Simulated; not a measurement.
# Si interstitial in Si₃N₄: how the atoms around it move

A Si interstitial in Si₃N₄, a crystal with space group P6₃/m: neutral, in a supercell of 127 atoms. The atoms were relaxed with PBEsol.

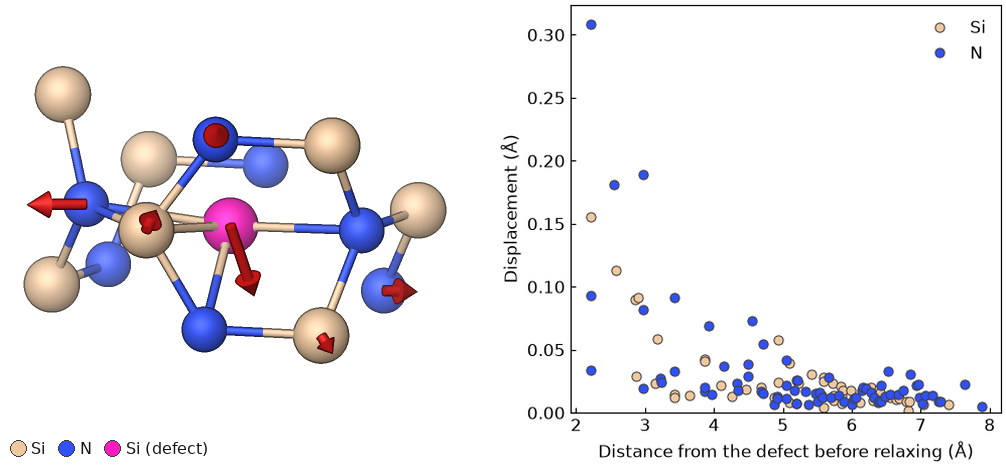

Left: the surroundings of the defect before relaxing, with arrows 3 times as long as the displacements. Right: how far each other atom moves.

The nearest neighbours of the Si atom are three N and one Si. Some of them move toward it and others away: N from 2.21 Å to 2.15–2.74 Å; Si from 2.21 Å to 2.38 Å. Two Si and one N from farther out come as near as that, 2.56–2.84 Å away. Si itself leaves the site's centre by 0.44 Å. The largest displacement of another atom is 0.31 Å; beyond 4.4 Å, half the shortest distance between a defect and its periodic image, no atom moves by more than 0.08 Å.

Measured cost: 2.8 min on 8 threads of Arm Neoverse V2, shared host (relaxation of atoms, PBEsol, Si55N72, 127 atoms, k-mesh 1×1×1, cutoff 420 eV).
